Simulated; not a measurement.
**HBr: a trial structure relaxed**

Where does HBr go from the start given, structure reported for this formula (Cmc2_1, No. 36)?

Method: DFT PBE, scalar-relativistic, plane waves, PAW.

## (1) The starting structure

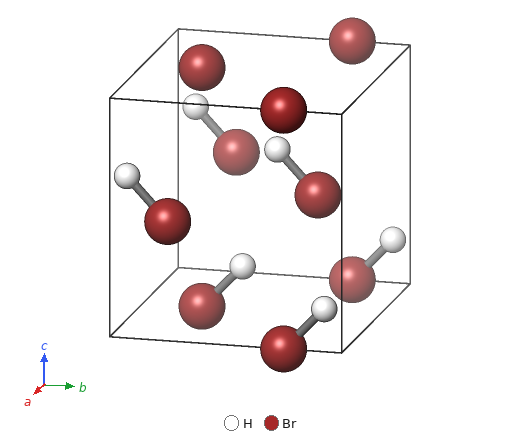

Start, viewed slightly off an axis; hydrogen white, bromine red. Atoms on the faces are drawn again on the opposite ones. The cell drawn here is the conventional one.

Coordinates:

```xyz
4
Lattice="3.0600 -2.7200 0.0000 3.0600 2.7200 0.0000 0.0000 0.0000 5.6140" Properties=species:S:1:pos:R:3 pbc="T T T"
H     3.0600   -2.3120    4.6091
H     3.0600    2.3120    1.8021
Br    3.0600   -1.3600    0.0000
Br    3.0600    1.3600    2.8070
```

This is candidate A: structure reported for this formula (Cmc2_1, No. 36).

## (2) A first look at the start (candidate A)

Input file input.yaml:

```yaml
crystal:
  lattice:
    - [3.06, -2.72, 0.0]
    - [3.06, 2.72, 0.0]
    - [0.0, 0.0, 5.614]
  atoms:
    - { symbol: H, position: [0.925, 0.075, 0.821] }
    - { symbol: H, position: [0.075, 0.925, 0.321] }
    - { symbol: Br, position: [0.75, 0.25, 0.0] }
    - { symbol: Br, position: [0.25, 0.75, 0.5] }
basis:
  ecutwfc: 420
kpoints:
  mp_grid: { grid: [4, 4, 4] }
hamiltonian:
  xc: pbe
scf:
  occupations: { method: gaussian, width: 0.1 }
  lower_state_search: "off"
output:
  forces: true
  stress: true
  eigenvalues: true
```

Started as:

```console
dft run input.yaml --threads 1 --pin off --max-ram 2560MiB --backend cpu --events-out ev --progress --plain --runs-dir out
```

Log, cut to the lines that bear on the results:

```text
[...]
SCF converged after 6 iterations
Free energy (F): -5598.946424 eV
[...]
E sigma→0 (E₀):  -5598.946424 eV
Fermi energy:    1.815047 eV
[...]
--- Forces (eV/Å), atoms counted from 1 ---
  atom   1  H      0.00000000    -1.16995258    -1.22017449
  atom   2  H      0.00000000     1.16995258    -1.22017449
  atom   3  Br     0.00000000     1.16671895     1.22017313
  atom   4  Br     0.00000000    -1.16671895     1.22017313
[...]
--- Stress (GPa, compression-positive) ---
        1.068516       0.000000       0.000000
        0.000000       4.562010       0.000000
        0.000000       0.000000       4.890635
  P = ⅓ Tr σ = 3.5071 GPa (35.071 kbar)
--- Band table (eV; the first three rows and the last of 21) ---
  k-point 0: bands = ["-14.8863", "-14.3405", "-5.4734", "-4.6966", "-1.2211", "-1.0832", "-1.0178", "-0.5704", "4.2005", "5.6998", "6.4083", "7.6133"]
[...]
```

Run time: 1.8 s. Hardware: 1 thread of Intel Xeon Platinum 8375C at 2.90GHz (Ice Lake), shared host; peak memory 0.34 GiB.

Read-out: pressure 3.5 GPa, largest force 1.69 eV/Å, gap on this mesh 4.77 eV. With stress or forces this large, a rough relaxation on a coarse mesh goes ahead of the careful one.

(Part 1 of 3 ends here.)
